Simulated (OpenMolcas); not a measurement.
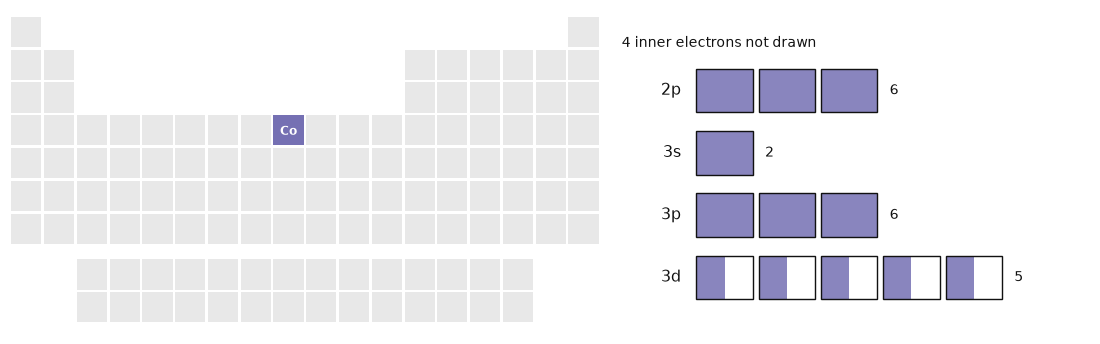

Left, the place of cobalt in the periodic table; right, the outer shells of the leading configuration of the lowest level: a box for each of the 2l + 1 orbitals, shaded by the share of the shell that is filled, with the electron count at the right.

Multiconfigurational calculation for Co⁴⁺ (part 1 of 2)

- system: Co⁴⁺, among 5 point charges of −2.08 e at 1.92 Å, trigonal bipyramid (D3h), axial distortion 0.88, whose field is part of the energies.
- method: state-averaged CASSCF, active space 5 electrons in the shell 3d, basis ANO-RCC-VTZP, DKH2 scalar Hamiltonian, spin-orbit coupling by RASSI with atomic mean-field integrals (OpenMolcas)

Input:
```
&GATEWAY
Coord
1

Co 0.0 0.0 0.0
Basis=ANO-RCC-VTZP
Group=NoSym
NoMove
AngMom=0.0 0.0 0.0
AMFI
XField
5 Angstrom 0
1.920000 0.000000 0.000000 -2.080000
-0.960000 1.662769 0.000000 -2.080000
-0.960000 -1.662769 0.000000 -2.080000
0.000000 0.000000 1.689600 -2.080000
0.000000 0.000000 -1.689600 -2.080000
&SEWARD
&RASSCF
FileOrb=start.orb
Symmetry=1
Spin=6
nActEl=5 0 0
Inactive=9
Ras2=5
CIRoot=1 1 1
SDav=1
CIMx=300
Iter=120 100
PrWF=0.3
OrbListing=Nothing
MaxOrb=0
>>> COPY $Project.JobIph JOB001
&RASSCF
FileOrb=start.orb
Symmetry=1
Spin=4
nActEl=5 0 0
Inactive=9
Ras2=5
CIRoot=24 24 1
SDav=24
CIMx=300
Iter=120 100
PrWF=0.3
OrbListing=Nothing
MaxOrb=0
LevShft=1.5
>>> COPY $Project.JobIph JOB002
&RASSCF
FileOrb=start.orb
Symmetry=1
Spin=2
nActEl=5 0 0
Inactive=9
Ras2=5
CIRoot=75 75 1
SDav=75
CIMx=300
Iter=120 100
PrWF=0.3
OrbListing=Nothing
MaxOrb=0
>>> COPY $Project.JobIph JOB003
&RASSI
NrOfJobIphs=3 1 24 75
1
1 2 3 4 5 6 7 8 9 10 11 12 13 14 15 16 17 18 19 20 21 22 23 24
1 2 3 4 5 6 7 8 9 10 11 12 13 14 15 16 17 18 19 20 21 22 23 24 25 26 27
28 29 30 31 32 33 34 35 36 37 38 39 40 41 42 43 44 45 46 47 48 49 50 51
52 53 54 55 56 57 58 59 60 61 62 63 64 65 66 67 68 69 70 71 72 73 74 75
IphNames
JOB001
JOB002
JOB003
EJob
SpinOrbit
DIPRint=1.0
SOCoupling=1000.0
Subsets=2
Property=9
'ANGMOM' 1 'ANGMOM' 2 'ANGMOM' 3 'MLTPL  1' 1 'MLTPL  1' 2 'MLTPL  1' 3
'AMFI' 1 'AMFI' 2 'AMFI' 3
SOProperty=3
'ANGMOM' 1 'ANGMOM' 2 'ANGMOM' 3
```

The file start.orb holds starting orbitals from an earlier step. A driver script formed the levels outside the program, from RASSI's spin-orbit matrix and the active-space energies, averaged over the components of each term or state.

Command:
```bash
OMP_NUM_THREADS=1 MOLCAS_MEM=1689 MOLCAS_PROJECT=a pymolcas a.inp > a.log  # once for each step of the input, in one work folder
```

The program's output (extracts):
```
--- SEWARD ---
Basis set label: CO.ANO-RCC...6S5P3D2F1G.

      Electronic valence basis set:
      ------------------
      Associated Effective Charge  27.000000 au
      Associated Actual Charge     27.000000 au
      Nuclear Model: Point charge

      Shell  nPrim  nBasis  Cartesian Spherical Contaminant
         s      21       6        X
         p      15       5        X
         d      10       3                 X
         f       6       2                 X
         g       4       1                 X
                  Relativistic Douglas-Kroll-Hess integrals:
                    - DKH order of Hamiltonian: 2
                    - DKH order of Properties : 0
                  Atomic mean-field integrals
--- RASSCF ---
Wave function specifications:
      -----------------------------

      Number of closed shell electrons          18
      Number of electrons in active shells       5
      Max number of holes in RAS1 space          0
      Max nr of electrons in RAS3 space          0
      Number of inactive orbitals                9
      Number of active orbitals                  5
      Number of secondary orbitals              45
      Spin quantum number                      2.5
      State symmetry                             1
Orbital specifications:
      -----------------------

      Symmetry species                           1
                                                 a
      Frozen orbitals                            0
      Inactive orbitals                          9
      Active orbitals                            5
      RAS1 orbitals                              0
      RAS2 orbitals                              5
      RAS3 orbitals                              0
      Secondary orbitals                        45
      Deleted orbitals                           0
      Number of basis functions                 59
      Number of CSFs                             1
      Number of root(s) required                 1
      Iter CI   SX   CI       RASSCF       Energy    max ROT     max BLB   max BLB  Level Ln srch  Step   QN
          iter iter root      energy       change     param      element    value   shift minimum  type update
 Nr of preliminary CI iterations:   1
      Total energies have been shifted. Add                -1000.00 au
        1   1   10    1  -399.37077697    0.00E+00  -2.28E-01*   9  23 1 -7.45E-01*  0.00   0.00    SX    NO
        2   1   13    1  -400.09730431   -7.27E-01* -2.45E-02    8  22 1  3.44E-01*  0.32   0.00    SX    NO
        3   1   13    1  -400.13334448   -3.60E-02*  1.95E-02    9  23 1 -5.44E-02*  0.18   0.00    SX    NO
        4   1   13    1  -400.13678258   -3.44E-03*  1.27E-02    8  22 1  3.71E-02*  0.24   0.00    SX    NO
        5   1   12    1  -400.13736304   -5.80E-04* -1.77E-02    9  23 1 -1.38E-02*  0.22   0.67    QN   YES
        6   1   11    1  -400.13747953   -1.16E-04* -1.18E-02   12  16 1  4.51E-03*  0.22   0.65    QN   YES
        7   1   12    1  -400.13752921   -4.97E-05* -2.34E-03    7  21 1  7.37E-03*  0.23   0.61    QN   YES
        8   1    9    1  -400.13757196   -4.27E-05* -4.42E-04    9  23 1 -4.19E-04*  0.22   0.97    QN   YES
        9   1    7    1  -400.13757222   -2.68E-07* -6.22E-05   12  16 1  3.06E-05   0.22   0.90    QN   YES
       10   1    4    1  -400.13757223   -4.48E-09   2.07E-06    7  14 1  6.17E-06   0.22   1.02    QN   YES
      Convergence after 10 iterations
       11   1    4    1  -400.13757223   -3.68E-11   2.07E-06    7  14 1  2.15E-06   0.22   1.02    QN   YES
      Natural orbitals and occupation numbers for root  1
      sym 1:   1.000000   1.000000   1.000000   1.000000   1.000000
::    RASSCF root number  1 Total energy:  -1400.13757223
--- RASSCF ---
Wave function specifications:
      -----------------------------

      Number of closed shell electrons          18
      Number of electrons in active shells       5
      Max number of holes in RAS1 space          0
      Max nr of electrons in RAS3 space          0
      Number of inactive orbitals                9
      Number of active orbitals                  5
      Number of secondary orbitals              45
      Spin quantum number                      1.5
      State symmetry                             1
Orbital specifications:
      -----------------------

      Symmetry species                           1
                                                 a
      Frozen orbitals                            0
      Inactive orbitals                          9
      Active orbitals                            5
      RAS1 orbitals                              0
      RAS2 orbitals                              5
      RAS3 orbitals                              0
      Secondary orbitals                        45
      Deleted orbitals                           0
      Number of basis functions                 59
      Number of CSFs                            24
      Number of root(s) required                24
      Iter CI   SX   CI       RASSCF       Energy    max ROT     max BLB   max BLB  Level Ln srch  Step   QN
          iter iter root      energy       change     param      element    value   shift minimum  type update
 Nr of preliminary CI iterations:   1
      Total energies have been shifted. Add                -1000.00 au
        1   1    9    0  -399.89141112    0.00E+00  -8.34E-03   12  29 1 -2.61E-02*  1.21   0.00    SX    NO
        2   1    9    0  -399.89281596   -1.40E-03*  1.41E-03    7  22 1 -1.40E-02*  1.19   0.00    SX    NO
        3   1    8    0  -399.89293370   -1.18E-04*  6.52E-04    8  21 1 -3.54E-03*  1.19   0.00    SX    NO
        4   1    7    0  -399.89294829   -1.46E-05* -2.19E-04    9  23 1 -1.41E-03*  1.19   0.00    SX    NO
        5   1    7    0  -399.89295032   -2.03E-06*  1.36E-04    9  23 1 -4.90E-04*  1.19   1.62    LS   YES
        6   1    6    0  -399.89295067   -3.49E-07*  5.23E-05   12  15 1  1.04E-04*  1.19   1.00    QN   YES
        7   1    5    0  -399.89295069   -2.35E-08*  5.33E-05   12  15 1  5.33E-05   1.19   1.87    QN   YES
        8   1    4    0  -399.89295070   -7.62E-09  -5.84E-06    8  24 1  8.74E-06   1.19   1.02    QN   YES
      Convergence after  8 iterations
        9   1    4    0  -399.89295070   -1.29E-10  -5.84E-06    8  24 1  3.45E-06   1.19   1.02    QN   YES
      Natural orbitals and occupation numbers for root  1
      sym 1:   0.964877   1.659554   0.339681   1.035123   1.000765
      Natural orbitals and occupation numbers for root  2
      sym 1:   0.964877   1.035123   0.339681   1.659554   1.000765
      Natural orbitals and occupation numbers for root  3
      sym 1:   1.296111   1.000000   0.703889   1.000000   1.000001
::    RASSCF root number  1 Total energy:  -1399.95057310
::    RASSCF root number  2 Total energy:  -1399.95057310
::    RASSCF root number  3 Total energy:  -1399.94965752
::    RASSCF root number  4 Total energy:  -1399.94965752
::    RASSCF root number  5 Total energy:  -1399.94722684
::    RASSCF root number  6 Total energy:  -1399.94721470
::    RASSCF root number  7 Total energy:  -1399.94539624
::    RASSCF root number  8 Total energy:  -1399.94539624
::    RASSCF root number  9 Total energy:  -1399.94309945
::    RASSCF root number 10 Total energy:  -1399.92120939
::    RASSCF root number 11 Total energy:  -1399.92120939
::    RASSCF root number 12 Total energy:  -1399.91538675
::    RASSCF root number 13 Total energy:  -1399.90453770
::    RASSCF root number 14 Total energy:  -1399.90453770
::    RASSCF root number 15 Total energy:  -1399.89867145
::    RASSCF root number 16 Total energy:  -1399.88738325
::    RASSCF root number 17 Total energy:  -1399.88738325
::    RASSCF root number 18 Total energy:  -1399.81492807
::    RASSCF root number 19 Total energy:  -1399.81364431
::    RASSCF root number 20 Total energy:  -1399.81363412
::    RASSCF root number 21 Total energy:  -1399.81097889
::    RASSCF root number 22 Total energy:  -1399.81097889
::    RASSCF root number 23 Total energy:  -1399.79876946
::    RASSCF root number 24 Total energy:  -1399.79876946
--- RASSCF ---
Wave function specifications:
      -----------------------------

      Number of closed shell electrons          18
      Number of electrons in active shells       5
      Max number of holes in RAS1 space          0
      Max nr of electrons in RAS3 space          0
      Number of inactive orbitals                9
      Number of active orbitals                  5
      Number of secondary orbitals              45
      Spin quantum number                      0.5
      State symmetry                             1
Orbital specifications:
      -----------------------

      Symmetry species                           1
                                                 a
      Frozen orbitals                            0
      Inactive orbitals                          9
      Active orbitals                            5
      RAS1 orbitals                              0
      RAS2 orbitals                              5
      RAS3 orbitals                              0
      Secondary orbitals                        45
      Deleted orbitals                           0
      Number of basis functions                 59
      Number of CSFs                            75
      Number of root(s) required                75
      Iter CI   SX   CI       RASSCF       Energy    max ROT     max BLB   max BLB  Level Ln srch  Step   QN
          iter iter root      energy       change     param      element    value   shift minimum  type update
 Nr of preliminary CI iterations:   1
      Total energies have been shifted. Add                -1000.00 au
        1   1   13    0  -399.74710401    0.00E+00  -6.76E-03   12  29 1 -1.58E-02*  0.19   0.00    SX    NO
        2   1   12    0  -399.74759444   -4.90E-04* -1.59E-03    9  23 1 -1.26E-02*  0.17   0.00    SX    NO
        3   1   11    0  -399.74764842   -5.40E-05*  1.74E-03    7  22 1  3.75E-03*  0.18   0.00    SX    NO
        4   1   10    0  -399.74765839   -9.97E-06*  2.37E-03    9  23 1 -2.06E-03*  0.17   0.00    SX    NO
        5   1   10    0  -399.74765987   -1.48E-06*  3.26E-03    9  23 1  8.99E-04*  0.17   0.58    SX   YES
        6   1    9    0  -399.74765917    6.95E-07*  3.12E-03   12  17 1 -6.58E-04*  0.17   0.46    SX   YES
        7   1    8    0  -399.74766068   -1.50E-06*  1.25E-03   12  17 1  4.32E-04*  0.17   0.61    QN   YES
        8   1    7    0  -399.74766174   -1.07E-06*  2.69E-05    7  22 1  1.14E-04*  0.17   0.98    QN   YES
        9   1    7    0  -399.74766175   -4.74E-09  -1.09E-05    9  23 1 -7.84E-05   0.17   0.59    QN   YES
      Convergence after  9 iterations
       10   1    7    0  -399.74766175   -4.25E-09  -1.09E-05   12  29 1  7.59E-08   0.17   0.59    QN   YES
      Natural orbitals and occupation numbers for root  1
      sym 1:   1.000105   1.292170   0.415660   0.999896   1.292169
      Natural orbitals and occupation numbers for root  2
      sym 1:   0.999896   1.292169   0.415660   1.000105   1.292170
      Natural orbitals and occupation numbers for root  3
      sym 1:   0.971273   1.178368   0.645428   1.023649   1.181282
::    RASSCF root number  1 Total energy:  -1399.86953439
::    RASSCF root number  2 Total energy:  -1399.86953439
::    RASSCF root number  3 Total energy:  -1399.86658484
::    RASSCF root number  4 Total energy:  -1399.86658484
::    RASSCF root number  5 Total energy:  -1399.86593253
::    RASSCF root number  6 Total energy:  -1399.86593253
::    RASSCF root number  7 Total energy:  -1399.86534867
::    RASSCF root number  8 Total energy:  -1399.86532412
::    RASSCF root number  9 Total energy:  -1399.86509322
::    RASSCF root number 10 Total energy:  -1399.86499033
::    RASSCF root number 11 Total energy:  -1399.86499033
::    RASSCF root number 12 Total energy:  -1399.86281156
::    RASSCF root number 13 Total energy:  -1399.86281155
::    RASSCF root number 14 Total energy:  -1399.83955208
::    RASSCF root number 15 Total energy:  -1399.83955208
::    RASSCF root number 16 Total energy:  -1399.83143791
::    RASSCF root number 17 Total energy:  -1399.83143791
::    RASSCF root number 18 Total energy:  -1399.82682678
::    RASSCF root number 19 Total energy:  -1399.82587509
::    RASSCF root number 20 Total energy:  -1399.82463953
::    RASSCF root number 21 Total energy:  -1399.82460488
::    RASSCF root number 22 Total energy:  -1399.81962559
::    RASSCF root number 23 Total energy:  -1399.81962558
::    RASSCF root number 24 Total energy:  -1399.81656367
::    RASSCF root number 25 Total energy:  -1399.81656367
::    RASSCF root number 26 Total energy:  -1399.81502939
::    RASSCF root number 27 Total energy:  -1399.81502939
::    RASSCF root number 28 Total energy:  -1399.81245733
::    RASSCF root number 29 Total energy:  -1399.81243906
::    RASSCF root number 30 Total energy:  -1399.80642110
```

(Continued in part 2.) Outcome of the run: converged.

Run time: the OpenMolcas run behind this took 51 s of wall time on one thread (processor not recorded).
